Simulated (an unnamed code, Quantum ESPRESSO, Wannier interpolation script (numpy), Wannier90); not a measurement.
# Spin Hall response of MoW, part 2 of 3

Aim: the intrinsic spin Hall conductivity of MoW and its change with filling.

Quantum ESPRESSO and Wannier90; PBE, plane waves, spinors with spin–orbit coupling; Wannier interpolation.

So far. Step 2 (SCF on spinors): The run, held to time reversal, converged; its Fermi energy lies at 21.74 eV on this program's zero.

### Step 7. Check of the interpolation

Level of this step: PBE plane-wave DFT on spinors with spin-orbit coupling, PseudoDojo norm-conserving fully relativistic potentials; Wannier interpolation (Wannier90).

Before any sum the model is held against the path.

w.win

```
(the same file with)
geninterp = true
```

The run is started by

```bash
OMP_NUM_THREADS=1 postw90.x w > geninterp.out
```

Output:

```text
[excerpt: banners, tables of k-points and intermediate centres left out]
                                    SYSTEM
                                    ------
                              Lattice Vectors (Ang)
                    a_1     1.579283  -2.234299   0.000000
                    a_2     1.579283   2.234299   0.000000
                    a_3     0.000000   0.000000   4.486594
                   Unit Cell Volume:      31.66271  (Ang^3)
                        Reciprocal-Space Vectors (Ang^-1)
                    b_1     1.989253  -1.406075   0.000000
                    b_2     1.989253   1.406075  -0.000000
                    b_3    -0.000000   0.000000   1.400435
 *----------------------------------------------------------------------------*
 |   Site       Fractional Coordinate          Cartesian Coordinate (Ang)     |
 +----------------------------------------------------------------------------+
 | mo   1   0.00000   0.00000   0.00000   |    0.00000   0.00000   0.00000    |
 | w    1   0.50000   0.50000   0.50000   |    1.57928   0.00000   2.24330    |
 *----------------------------------------------------------------------------*
 *-------------------------------- POSTW90 -----------------------------------*
 |  Number of Wannier Functions               :                36             |
 |  Number of electrons per state             :                 1             |
 |  Scissor shift applied to conduction bands :             0.000             |
 |  Number of valence bands                   :       not defined             |
 |  Fermi energy (eV)                         :             0.000             |
 |  Output verbosity (1=low, 5=high)          :                 1             |
 |  Timing Level (1=low, 5=high)              :                 1             |
[... cut ...]
 *----------------------------------------------------------------------------*
 *------------------------Generic Band Interpolation--------------------------*
 |  Compute Properties at given k-points      :                 T             |
 |  Calculate band gradients                  :                 F             |
 |  Write data into a single file             :                 T             |
 *----------------------------------------------------------------------------*
 *---------------------------------- K-MESH ----------------------------------*
 +----------------------------------------------------------------------------+
 |                    Distance to Nearest-Neighbour Shells                    |
 |                    ------------------------------------                    |
 |          Shell             Distance (Ang^-1)          Multiplicity         |
 |          -----             -----------------          ------------         |
 +----------------------------------------------------------------------------+
 | The b-vectors are chosen automatically                                     |
 | The following shells are used:                       1,  2,  3             |
 +----------------------------------------------------------------------------+
 |                        Shell   # Nearest-Neighbours                        |
 |                        -----   --------------------                        |
 |                          1               2                                 |
 |                          2               4                                 |
 |                          3               2                                 |
 +----------------------------------------------------------------------------+
 | Completeness relation is fully satisfied [Eq. (B1), PRB 56, 12847 (1997)]  |
 +----------------------------------------------------------------------------+
 |                  b_k Vectors (Ang^-1) and Weights (Ang^2)                  |
 |                  ----------------------------------------                  |
 |            No.         b_k(x)      b_k(y)      b_k(z)        w_b           |
 |            ---        --------------------------------     --------        |
 +----------------------------------------------------------------------------+
 |                           b_k Directions (Ang^-1)                          |
 |                           -----------------------                          |
 |            No.           x           y           z                         |
 |            ---        --------------------------------                     |
 +----------------------------------------------------------------------------+
 Reading restart information from file w.chk :
 written on   at 00:48:45 ... done
 *---------------------------------------------------------------------------*
 |                      Generic Band Interpolation routines                  |
 *---------------------------------------------------------------------------*
 |                                All done.                                  |
 *---------------------------------------------------------------------------*
 *===========================================================================*
 *===========================================================================*
 All done: postw90 exiting
```

Wannier model against the run's bands. Electronic bands along the path, in eV, zero at the Fermi level; # counts the bands kept:

```
point     #9    #10    #11    #12   #13   #14   #15   #16
    Γ  -1.31  -1.31  -1.02  -1.02  1.10  1.10  1.69  1.69
    Y   0.97   0.97   1.81   1.81  2.83  2.83  4.45  4.45
   C0  -0.75  -0.75   1.56   1.56  1.98  1.98  2.34  2.34
   Σ0  -0.75  -0.75   1.56   1.56  1.98  1.98  2.34  2.34
    Γ  -1.31  -1.31  -1.02  -1.02  1.10  1.10  1.69  1.69
    Z  -1.82  -1.82  -1.57  -1.57  1.05  1.05  1.16  1.16
```

The same for DFT:

```
point     #9    #10    #11    #12   #13   #14   #15   #16
    Γ  -1.31  -1.31  -1.02  -1.02  1.10  1.10  1.69  1.69
    Y   1.13   1.13   1.89   1.89  2.72  2.72  4.22  4.22
   C0  -0.77  -0.77   1.58   1.58  2.00  2.00  2.32  2.32
   Σ0  -0.77  -0.77   1.58   1.58  2.00  2.00  2.32  2.32
    Γ  -1.31  -1.31  -1.02  -1.02  1.10  1.10  1.69  1.69
    Z  -1.76  -1.76  -1.60  -1.60  1.03  1.03  1.16  1.16
```

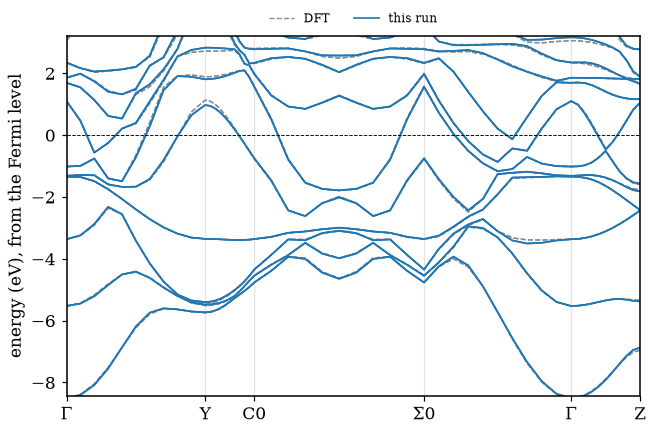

Electronic bands along the path; dashed: DFT.

This step gave:

```yaml
miss_along_the_path_near_the_fermi_energy_r_m_s: 0.0353 eV
miss_along_the_path_near_the_fermi_energy_largest: 0.1583 eV
```

### Step 8. Sums over the zone

Now the model is summed over the zone. Several meshes show the convergence; the finer ones use the symmetry of the state to skip equivalent points.

A script takes Wannier90's subspace and gauge as they are, with no iterations of its own, and reads the exact spin matrices. Pairs of states closer than 0.02 eV are damped in the spin and orbital sums (the key broadening serves the optics alone). Meshes are rounded to multiples of the Wannier mesh, and the results are averaged over the point group, which imposes its zeros and equalities. The key l_leaves_out drops the listed p shells from the orbital operator. 

berry.in

```
seed = w
model = wannier90
reduce_mesh = true
fermi_energy = 21.74364
temperature = 300
threads = 4
electrons = 12
meshes = 20 20 12  45 45 27  70 70 42
outer_window = 13.03 63.23
frozen_window = 13.03 24.74
l_leaves_out = 2 5  # p shells of the metals
broadening = 0.05
```

The run is started by

```bash
python berry.py berry.in
```

Output:

```text
Wannier interpolation of Berry-phase quantities

 bands 74, functions 36, k-points 75 (5 5 3), neighbours 8
 states in the outer window: 68 to 72; frozen: 16 to 22
 subspace: Omega_I = 32.5784 A^2 [...]; least singular value of the projections 4.69e-02; [...]; share on the trial orbitals 0.9727
 total spread 38.6031 A^2
   n      centre (A)                     spread (A^2)
   1   -0.8087    0.0000    0.0000     1.1393
   2    0.0000    0.5569    0.5681     1.1633
   3    0.0000   -0.5561    0.5688     1.1633
   4   -0.0001    0.5569   -0.5680     1.1633
   5    0.8087    0.0000   -0.0001     1.1394
   6    0.8087    0.0000    0.0000     1.1393
[...]
sums are averaged over 16 operations of the point group (8 with time reversal)
 Fermi level of the model for 12 electrons at 300 K: 21.8320 eV (+88 meV from the typed one)
 model ready after 6 s

 anomalous Hall conductivity at the Fermi level (S/cm)
   mesh            T = 0: yz          zx          xy    |  T: yz          zx          xy       seconds   points summed
   20   20   12          0.0         0.0         0.0  |         0.0         0.0         0.0       3.9      4800
   45   45   27          0.0         0.0         0.0  |         0.0         0.0         0.0       7.3      9375
   70   70   42          0.0         0.0         0.0  |         0.0         0.0         0.0      26.1     34200
 mesh 20 20 12: spin Hall z:xy x:yz y:zx    -438.2    -602.8    -448.3; orbital    4644.7    4520.3    4650.4; Nernst   0.000   0.000   0.000
 mesh 45 45 27: spin Hall z:xy x:yz y:zx    -468.5    -563.4    -476.3; orbital    4649.4    4533.8    4509.6; Nernst   0.000   0.000   0.000
 mesh 70 70 42: spin Hall z:xy x:yz y:zx    -493.7    -567.7    -448.4; orbital    4641.0    4531.3    4534.0; Nernst   0.000   0.000   0.000
 largest part removed by the averaging on the shifted mesh 20 20 12 (noise of model and mesh): ahc 2, shc 27, ohc 182

 at the Fermi level, T = 300 K: states below 12.004, density of states 0.981 /eV a cell
[...]
plasma energies xx yy zz (eV):    7.627    7.698    7.369
[...]
spin Hall conductivity ((hbar/e) S/cm); rows current, columns field
   x         0.0        0.0        0.0
             0.0        0.0     -567.7
             0.0      482.5        0.0
   y         0.0        0.0      501.9
             0.0        0.0        0.0
          -448.4        0.0        0.0
   z         0.0     -493.7        0.0
           520.4        0.0        0.0
             0.0        0.0        0.0
 orbital (atom-centred) Hall conductivity ((hbar/e) S/cm); rows current, columns field
   x         0.0        0.0        0.0
             0.0        0.0     4531.3
             0.0    -4523.3        0.0
   y         0.0        0.0    -4492.3
             0.0        0.0        0.0
          4534.0        0.0        0.0
   z         0.0     4641.0        0.0
         -4555.0        0.0        0.0
             0.0        0.0        0.0
[...]
done after 44 s
```

Elapsed: 44 s, on 4 threads; peak memory 0.46 GiB.

Counting electrons on the dense mesh moves the Fermi energy by +88 meV from the typed one; the mesh and smearing of the self-consistent run and the miss of the model all enter. All sums of the script use the moved value.

The model follows the run's bands within 1.5 eV of the Fermi energy to 35 meV r.m.s. and 158 meV at worst, inside the 50 and 400 meV that were set as limits.

On the meshes from coarse to fine the spin Hall component z:xy at 300 K reads -438, -468 and -494 (hbar/e) S/cm. The last step changes it by about 5 %, in the same direction as the step before and not much less, so it is still drifting.

T = 300 K, mesh [70, 70, 42]. Spin Hall conductivity against shift of the Fermi energy, zero at the neutral filling; values in (hbar/e) S/cm:

```
shift of the Fermi energy (eV)  z:xy  x:yz  y:zx
                          -1.4  -444  -492  -458
                          -1.2  -605  -601  -615
                          -1.0  -737  -694  -715
                          -0.8  -698  -682  -682
                          -0.6  -723  -720  -715
                          -0.4  -629  -654  -552
                          -0.2  -513  -611  -506
                           0.0  -494  -568  -448
                           0.2  -606  -573  -334
                           0.4  -518  -514  -352
                           0.6  -374  -420  -364
                           0.8  -336  -368  -363
                           1.0  -332  -360  -372
                           1.2  -313  -325  -342
                           1.4  -170  -139  -190
```

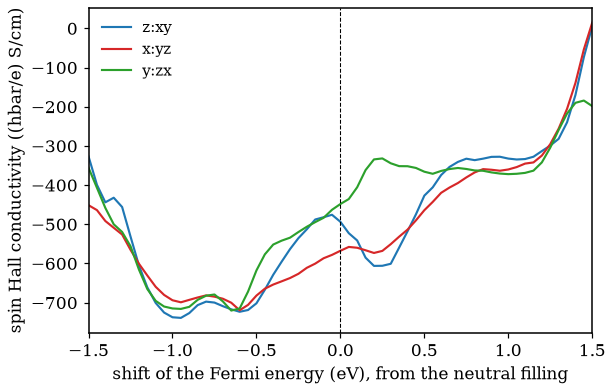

Spin Hall conductivity against shift of the Fermi energy.

The orbital current is built from atom-centred L of d and f shells and p of p-block atoms; its size, and at times its sign, hang on that choice and on the model.

T = 300 K, mesh [70, 70, 42]. Table of orbital Hall conductivity by shift of the Fermi energy, zero at the neutral filling; values in (hbar/e) S/cm:

```
shift of the Fermi energy (eV)  z:xy  x:yz  y:zx
                          -1.4  4590  4630  4479
                          -1.2  4547  4502  4496
                          -1.0  4603  4524  4520
                          -0.8  4652  4568  4602
                          -0.6  4695  4555  4576
                          -0.4  4690  4593  4613
                          -0.2  4673  4579  4580
                           0.0  4641  4531  4534
                           0.2  4612  4450  4585
                           0.4  4607  4367  4579
                           0.6  4609  4221  4439
                           0.8  4596  3994  4329
                           1.0  4561  3688  4224
                           1.2  4429  3321  4164
                           1.4  3698  3201  4240
```

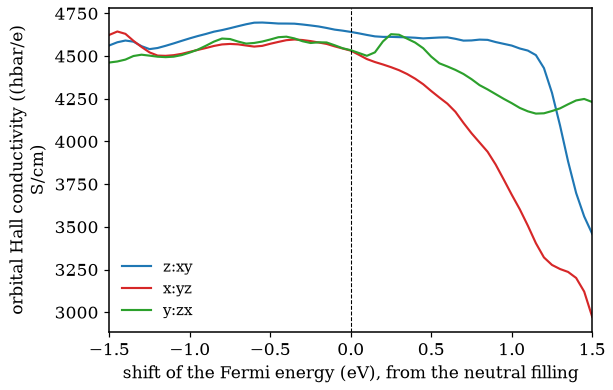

Orbital Hall conductivity, plotted against shift of the Fermi energy.

Lorentzian half width 0.05 eV; sound only where both levels lie in the frozen window. The interband conductivity by photon energy:

```
photon energy (eV)  Re xx (S/cm)  Re yy (S/cm)  Re zz (S/cm)
             0.000           593           536           674
             0.500          1849          2061          2122
             1.000          3265          3428          3483
             1.500          4885          5064          5067
             2.000          8391          8471          8185
             2.500          9118          9700          9376
             3.000          9749          9614         10253
             3.500          9978          9435         10275
             4.000         12144         11038         11991
             4.500         13263         14512         15781
             5.000         14496         16266         14969
             5.500         11397         10661          9677
             6.000          7369          7250          6870
```

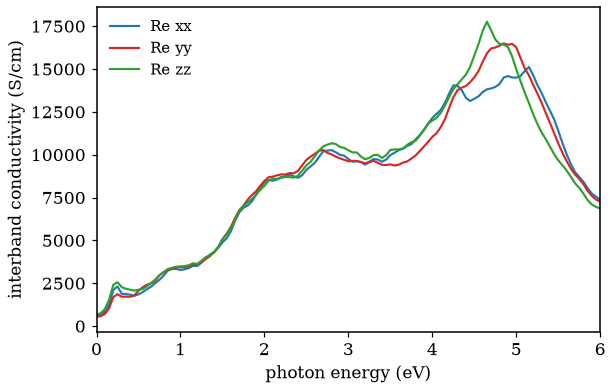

Interband conductivity against photon energy.

(Continued in part 3 of 3.)

[Logs and program files are shortened in this print: banners, set-up blocks, solver, clock and traceback lines can be left out without a mark of their own.]

[Logs are printed without paths, hosts, clocks, repeated set-up lines and the standing remarks that a program may print on its own settings, such as how far it seeks lower states.]

[Hosts, paths, dates, database ids (printed as entryN), source tags and the programs' standing remarks are cut or masked in the printed files.]

[Where a cell is said to come from a database of computed structures, the database is the Materials Project.]

[Lattice constants of own cells that a recipe calls measured were typed without a cited source.]

[This study's Quantum ESPRESSO runs used version 7.5.]
